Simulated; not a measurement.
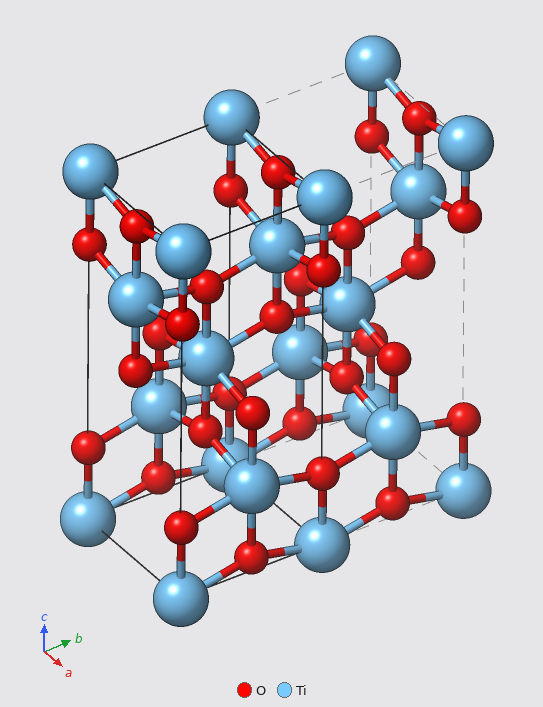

Drawn in the ball-and-stick manner and seen from a general direction. Shown are 1×2×1 repeats of the drawn cell (a repeat of the simulation cell), one of them outlined in solid lines.

TiO₂, a = 3.83 Å, b = 3.83 Å, c = 9.59 Å, α = 89.39°, β = 89.39°, γ = 90.01°.

All computed values are from the program, DFT PBE+U, scalar-relativistic, plane waves, PAW. Settings: E_cut = 420 eV, k-points about 0.29 Å⁻¹ apart, Gaussian smearing of 0.02 eV, U_eff = 4.00 eV on Ti d, no spin polarisation.

What does the calculation say: metal or gapped?

Answer. A semiconductor at this level, with a gap of 2.62 eV on the k-mesh (the true edges may lie between mesh points, so the gap can be somewhat smaller).

The structure comes from a structure listed in the Materials Project. The atoms were relaxed in a fixed cell with DFT PBE+U, scalar-relativistic, plane waves, PAW.

Run time: the PBE+U relaxation behind this (6 atoms in its input) needed 22 s on one thread of Intel Xeon 6975P-C (Granite Rapids), with a peak memory of 0.56 GiB. The host was shared with other jobs. The program was a development build.
